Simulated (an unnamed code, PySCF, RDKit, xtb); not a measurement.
# Solving CSeS, step by step, part 2 of 2

Only the formula CSeS is given. Aim: find the structure of lowest free energy at 298.15 K, then its properties.

xtb, the unnamed code and PySCF; isolated molecules. The steps go on from the part before.

## 13. Frequencies after a tight-binding relaxation (GFN2-xTB)

The input, start.xyz:

```xyz
3
c008a
C      0.000000     0.000000    -0.047823
S      0.000000     0.000000    -1.602365
Se     0.000000     0.000000     1.650188
```

Run with:

```
$ xtb start.xyz --gfn 2 --ohess tight
```

Output, shortened:

```text
* xtb version 6.7.1
[...]
          :  # basis functions                  24          :
[...]
          :  # electrons                        16          :
[...]
          :  Hamiltonian                  GFN2-xTB          :
[...]
          :  net charge                          0          :
          :  unpaired electrons                  0          :
[...]
   *** convergence criteria satisfied after 11 iterations ***
[...]
   *** GEOMETRY OPTIMIZATION CONVERGED AFTER 4 ITERATIONS ***
[...]
   *** convergence criteria satisfied after 3 iterations ***
[...]
         ::                     SUMMARY                     ::
         :::::::::::::::::::::::::::::::::::::::::::::::::::::
         :: total energy              -8.537644685361 Eh    ::
         :: gradient norm              0.000197337256 Eh/a0 ::
         :: HOMO-LUMO gap              2.936544835440 eV    ::
         ::.................................................::
         :: SCC energy                -8.615188053837 Eh    ::
         :: -> isotropic ES            0.001212932922 Eh    ::
         :: -> anisotropic ES          0.000182278063 Eh    ::
         :: -> anisotropic XC          0.001313963172 Eh    ::
         :: -> dispersion             -0.002056721130 Eh    ::
         :: repulsion energy           0.077543368476 Eh    ::
         :: add. restraining           0.000000000000 Eh    ::
         :: total charge               0.000000000000 e     ::
         :::::::::::::::::::::::::::::::::::::::::::::::::::::
[...]
         8        2.0000           -0.4077498             -11.0954 (HOMO)
         9                         -0.2998335              -8.1589 (LUMO)
[...]
     #   Z          covCN         q      C6AA      α(0)
     1   6 C        1.957     0.078    29.119     8.714
     2  16 S        1.039    -0.051   141.301    20.104
     3  34 Se       1.043    -0.026   227.732    26.444
[...]
molecular dipole:
                 x           y           z       tot (Debye)
 q only:        0.000       0.000       0.067
   full:        0.000       0.000       0.153       0.389
molecular quadrupole (traceless):
[...]
          | TOTAL ENERGY               -8.537644685370 Eh   |
          | TOTAL ENTHALPY             -8.527305153032 Eh   |
          | TOTAL FREE ENERGY          -8.556753540735 Eh   |
          | GRADIENT NORM               0.000196544467 Eh/α |
[...]
```

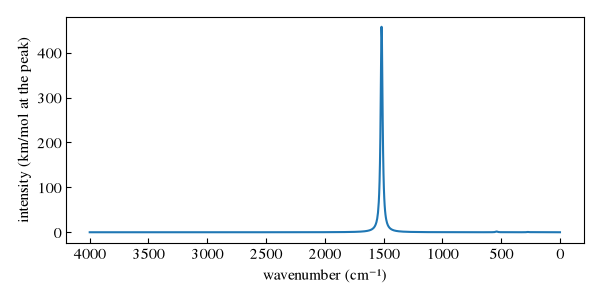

Harmonic infrared spectrum, unscaled, lines broadened by 10 cm⁻¹.

## 14. Electronic excitations (TD-PBE0/def2-SVPD)

An in-house driver calls PySCF's response routines at TD-PBE0/def2-SVPD; it has no typed input.

Output:

```text
coarse grid: 18832 points
cycle   1  E = -2836.9220676186  dE = -5.050e-01  |g| = 2.107e-01  |ddm| = 2.632e+00
cycle   2  E = -2836.8880611340  dE =  3.401e-02  |g| = 4.079e-01  |ddm| = 5.427e-01
cycle   3  E = -2836.9317722278  dE = -4.371e-02  |g| = 6.757e-02  |ddm| = 3.899e-01
cycle   4  E = -2836.9325220929  dE = -7.499e-04  |g| = 1.775e-02  |ddm| = 7.199e-02
cycle   5  E = -2836.9325554803  dE = -3.339e-05  |g| = 1.326e-02  |ddm| = 4.188e-02
cycle   6  E = -2836.9326266636  dE = -7.118e-05  |g| = 1.091e-03  |ddm| = 2.019e-02
cycle   7  E = -2836.9326270606  dE = -3.970e-07  |g| = 1.354e-04  |ddm| = 1.856e-03
final grid: 36032 points
cycle   8  E = -2836.9326211445  dE =  1.911e-08  |g| = 2.682e-04  |ddm| = 5.585e-04
cycle   9  E = -2836.9326210163  dE =  1.283e-07  |g| = 6.482e-04  |ddm| = 1.260e-03
cycle  10  E = -2836.9326211699  dE = -1.537e-07  |g| = 2.893e-05  |ddm| = 9.050e-04
cycle  11  E = -2836.9326211701  dE = -1.819e-10  |g| = 1.706e-05  |ddm| = 4.815e-05
converged SCF energy = -2836.9326211701

Static polarisability (au): isotropic 63.163, principal 41.667 41.667 106.155

Singlet excitations
state   eV       nm        f      main configurations
  1   3.5694    347.4   0.00000   H->L 0.50, H-1->L+1 0.50
  2   3.8489    322.1   0.00000   H-1->L+1 0.49, H->L 0.49
  3   3.8489    322.1   0.00000   H-1->L 0.49, H->L+1 0.49
  4   6.1988    200.0   1.02471   H->L+1 0.43, H-1->L 0.43
  5   6.4288    192.9   0.00000   H-3->L+1 0.49, H-2->L 0.49
  6   6.5657    188.8   0.00459   H->L+2 0.93
  7   6.5657    188.8   0.00459   H-1->L+2 0.93
  8   6.7546    183.6   0.00000   H-2->L 0.50, H-3->L+1 0.50

Triplet excitations (Tamm-Dancoff, eV): 2.9356 3.2044 3.2044
```

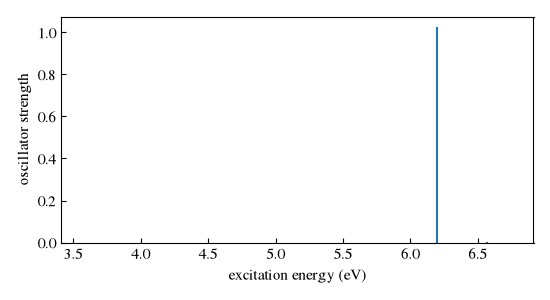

Vertical excitations as sticks.

The roots found:

```
excited state  energy (eV)  strength
            1        3.569    0.0000
            2        3.849    0.0000
            3        3.849    0.0000
            4        6.199    1.0247
            5        6.429    0.0000
            6        6.566    0.0046
            7        6.566    0.0046
            8        6.755    0.0000
```

## 15. NMR shieldings (GIAO PBE0/pcSseg-1)

An in-house driver calls PySCF's response routines at GIAO PBE0/pcSseg-1; it has no typed input.

Output:

```text
coarse grid: 18832 points
cycle   1  E = -2837.0759553014  dE = -6.080e-01  |g| = 6.678e-01  |ddm| = 2.274e+00
cycle   2  E = -2837.0504250332  dE =  2.553e-02  |g| = 5.177e-01  |ddm| = 4.578e-01
cycle   3  E = -2837.0646161854  dE = -1.419e-02  |g| = 3.259e-01  |ddm| = 5.390e-01
cycle   4  E = -2837.0938633069  dE = -2.925e-02  |g| = 5.917e-02  |ddm| = 3.012e-01
cycle   5  E = -2837.0944263094  dE = -5.630e-04  |g| = 1.154e-02  |ddm| = 4.064e-02
cycle   6  E = -2837.0944555519  dE = -2.924e-05  |g| = 6.387e-03  |ddm| = 2.190e-02
cycle   7  E = -2837.0944713637  dE = -1.581e-05  |g| = 4.678e-04  |ddm| = 8.246e-03
cycle   8  E = -2837.0944714149  dE = -5.115e-08  |g| = 5.002e-05  |ddm| = 5.840e-04
final grid: 36032 points
cycle   9  E = -2837.0944622803  dE =  5.523e-09  |g| = 1.370e-04  |ddm| = 2.595e-04
cycle  10  E = -2837.0944622420  dE =  3.831e-08  |g| = 3.516e-04  |ddm| = 6.233e-04
cycle  11  E = -2837.0944622875  dE = -4.556e-08  |g| = 1.497e-05  |ddm| = 4.383e-04
cycle  12  E = -2837.0944622876  dE = -3.729e-11  |g| = 5.570e-06  |ddm| = 1.269e-05
converged SCF energy = -2837.0944622876

GIAO shielding tensors (ppm)
atom      isotropic    diamagn.    paramagn.     s11        s22        s33       span
  0 C      -43.483     270.403    -313.886   -212.410   -212.409    294.370    506.779
  1 S      406.257    1056.616    -650.359     78.214     78.214   1062.344    984.129
  2 Se    1688.742    2996.966   -1308.225   1029.090   1029.090   3008.045   1978.955
```

Isotropic shieldings, averaged over atoms that the bond graph makes equivalent (absolute, not shifts; non-relativistic, which misses 10 ppm and more beside bromine and heavier atoms):

```
atoms  shielding (ppm)
   C1            -43.5
   S2            406.3
  Se3           1688.7
```

## 16. The cation at the same geometry (PBE0/def2-TZVPD)

The input, input.yaml:

```yaml
crystal:
  periodic: [false, false, false]
  atoms:
    - symbol: C
      position_ang: [0.000000, 0.000000, -0.047823]
    - symbol: S
      position_ang: [0.000000, 0.000000, -1.602365]
    - symbol: Se
      position_ang: [0.000000, 0.000000, 1.650188]
basis:
  gaussian: {orbitals: def2-TZVPD}
total_charge: 1
magnetization: {spin_polarized: true, initial_magnetization: 1}
hamiltonian: {xc: {name: PBE0}}
```

Run with:

```
$ dft run input.yaml --threads 1 --pin off --max-ram 2610MiB --events-out events.jsonl --progress --plain --runs-dir runs
```

Output:

```text
Warning: RAYON_NUM_THREADS=1 ignored (pool sized by the plan → 1); use --threads N
[... 2 set-up lines as earlier in the session ...]
  parameter a = 0.25
  parameter kappa = 0.804
  parameter beta = 0.06672455060314922
  exchange = (1 - a)*pbe_x(kappa = kappa, mu = beta*pi^2/3) + a*exact_x
  correlation = pbe_c(beta = beta)
942 factors; their error is unknown
mean field evaluation 1: about -77188.1995 eV, gradient 4.9e1 eV
mean field evaluation 2: about -77155.8423 eV, gradient 8.1e1 eV
mean field evaluation 4: about -77199.0034 eV, gradient 1.1e1 eV
mean field evaluation 8: about -77199.6556 eV, gradient 8.7e-2 eV
mean field evaluation 16: about -77199.9731 eV, gradient 3.8e-4 eV
mean field -77199.97306815 eV, -2837.0466822333 hartree, gradient 2.0e-5 eV, S^2 0.794130; 0 other end points of the search recorded, 0 dependent functions left out
reference -77199.97309096 eV, -2837.0466830715 hartree; 28, 27 occupied and 112, 113 virtual orbitals, 942 factors
Total energy: -77199.97309096 eV, -2837.0466830715 hartree
```

It took 20 s on 1 thread of AMD EPYC (Zen 3), shared host.

Difference from the parent: 9.64 eV.

## 17. The anion at the same geometry (PBE0/def2-TZVPD)

The input, input.yaml:

```yaml
crystal:
  periodic: [false, false, false]
  atoms:
    - {symbol: C, position_ang: [0.000000, 0.000000, -0.047823]}
    - {symbol: S, position_ang: [0.000000, 0.000000, -1.602365]}
    - {symbol: Se, position_ang: [0.000000, 0.000000, 1.650188]}
basis:
  gaussian:
    orbitals: def2-TZVPD
total_charge: -1
magnetization:
  spin_polarized: true
  initial_magnetization: 1
hamiltonian:
  xc: {name: PBE0}
scf:
  lower_state_search: off
```

Run with:

```
$ dft run input.yaml --threads 1 --pin off --max-ram 2610MiB --events-out events.jsonl --progress --plain --runs-dir runs
```

Output, shortened:

```text
Warning: RAYON_NUM_THREADS=1 ignored (pool sized by the plan → 1); use --threads N
[... 2 set-up lines as earlier in the session ...]
[...]
942 factors; their error is unknown
[...]
mean field -77209.98137783 eV, -2837.4144808303 hartree, gradient 6.5e-6 eV, S^2 0.757403; 0 other end points of the search recorded, 0 dependent functions left out
reference -77209.98141018 eV, -2837.4144820190 hartree; 29, 28 occupied and 111, 112 virtual orbitals, 942 factors
Total energy: -77209.98141018 eV, -2837.4144820190 hartree
Checks for a lower state left out: stability, starts, cluster_reference, orbital_swaps, neighbouring_geometries, increment
```

It took 13 s on 1 thread of AMD EPYC (Zen 3), shared host.

Parent less the species with the added electron: 0.37 eV.

## 18. The triplet at the same geometry (PBE0/def2-TZVPD)

Changes to input.yaml since step 17:

```diff
@@ -9,9 +9,7 @@
     orbitals: def2-TZVPD
-total_charge: -1
+hamiltonian:
+  xc: pbe0
 magnetization:
   spin_polarized: true
-  initial_magnetization: 1
-hamiltonian:
-  xc: {name: PBE0}
-scf:
-  lower_state_search: off
+  initial_magnetization: 2
+total_charge: 0
```

Run with:

```
$ dft run input.yaml --threads 1 --pin off --max-ram 2610MiB --events-out events.jsonl --progress --plain --runs-dir runs
```

Output, shortened:

```text
Warning: RAYON_NUM_THREADS=1 ignored (pool sized by the plan → 1); use --threads N
[... 7 set-up lines as earlier in the session ...]
942 factors; their error is unknown
mean field evaluation 1: about -77201.2093 eV, gradient 3.2e1 eV
mean field evaluation 2: about -77188.0838 eV, gradient 5.6e1 eV
mean field evaluation 4: about -77205.7914 eV, gradient 5.7e0 eV
mean field evaluation 8: about -77206.0009 eV, gradient 1.1e-1 eV
mean field evaluation 16: about -77206.3172 eV, gradient 1.8e-3 eV
mean field evaluation 32: about -77206.3172 eV, gradient 2.1e-1 eV
mean field -77206.64659272 eV, -2837.2919297377 hartree, gradient 1.4e-5 eV, S^2 2.008953; 4 other end points of the search recorded, 0 dependent functions left out
reference -77206.64663696 eV, -2837.2919313637 hartree; 29, 27 occupied and 111, 113 virtual orbitals, 942 factors
Total energy: -77206.64663696 eV, -2837.2919313637 hartree
```

Run time: 73 s. Hardware: 1 thread of AMD EPYC (Zen 3), shared host.

It lies 2.97 eV above the singlet.

## 19. Stability of the closed-shell solution (PBE0/def2-SVP)

Changes to start.xyz since step 13:

```diff
@@ -1,3 +1,3 @@
 3
-c008a
+CSSe
 C      0.000000     0.000000    -0.047823
```

The input, calc.py:

```python
# S=C=[Se]
from pyscf import gto, dft

system = gto.Mole()
system.atom = 'start.xyz'
system.verbose = 3
system.spin = 0
system.charge = 0
system.max_memory = 1860
system.basis = 'def2-svp'
system.build()

mf = dft.RKS(system, xc='pbe0')
mf = mf.density_fit(auxbasis='def2-universal-jkfit')
mf.max_cycle = 100
mf.grids.level = 3
mf.kernel()
if not mf.converged:
    mf = mf.newton().run(mf.mo_coeff, mf.mo_occ)

energy = mf.e_tot
print(f'total energy: {energy:.8f} hartree')
mo_i, mo_e, stable_i, stable_e = mf.stability(internal=True, external=True, return_status=True)
print('stable: internal', stable_i, 'external', stable_e)
```

Run with:

```
$ OMP_NUM_THREADS=1 python calc.py
```

Output:

```text
converged SCF energy = -2836.92692354014
total energy: -2836.92692354 hartree
<class 'pyscf.df.df_jk.DFRKS'> wavefunction is stable in the internal stability analysis
<class 'pyscf.df.df_jk.DFRKS'> wavefunction is stable in the real -> complex stability analysis
<class 'pyscf.df.df_jk.DFRKS'> wavefunction is stable in the RHF/RKS -> UHF/UKS stability analysis
stable: internal True external True
```

## 20. What came out

What follows sums up all 2 parts.

| quantity | value |
| --- | --- |
| lowest structure found | S=C=[Se], singlet, C∞v |
| next finalist | S=C=[Se], triplet, 54.0 kcal/mol higher in G |
| share at equilibrium, among the finalists | 100.0 % |
| funnel | 3 starts, 2 minima at GFN2-xTB, 4 screening runs, 3 relaxed, 3 ranked |
| harmonic wavenumbers, lowest and highest (PBE0-D3(BJ)/pcseg-1) | 356 and 1492 cm⁻¹ |
| rotational constants, same geometry | 0.06812 cm⁻¹ |
| dipole moment (PBE0/def2-TZVPD) | 0.02 D |
| HOMO energy (PBE0/def2-TZVPD) | -7.53 eV |
| LUMO energy (PBE0/def2-TZVPD) | -2.21 eV |
| HOMO–LUMO gap (PBE0/def2-TZVPD) | 5.32 eV |
| lowest excitation (TD-PBE0/def2-SVPD) | 3.57 eV (f = 0.000) |
| lowest triplet excitation, same level, Tamm-Dancoff | 2.94 eV |
| vertical ionisation energy | 9.64 eV |
| vertical electron affinity | 0.37 eV |
| vertical triplet less singlet | +2.97 eV |

**Reading.** `S=C=[Se]` comes out lowest. Among the finalists first place is clear (54.0 kcal/mol); structures outside the list aren't covered. r2SCAN-D4/def2-SVP, PBE0-D3(BJ)/pcseg-1, HF/def2-TZVPP and MP2/def2-TZVPP already put its bonding pattern lowest among the structures in one piece. A large T1 diagnostic among the finalists warns that one reference determinant may not suffice. It concerns: the finalist [C-]1=[S+][Se]1 (singlet). Measured dipole moment: 0.031 D (NIST CCCBDB Release 22 (SRD 101), experimental dipoles); the calculated dipole moment, 0.02 D, differs by -0.01 D. The search is not exhaustive (a finite list of starts, one conformer a finalist), so a lower isomer can't be ruled out.
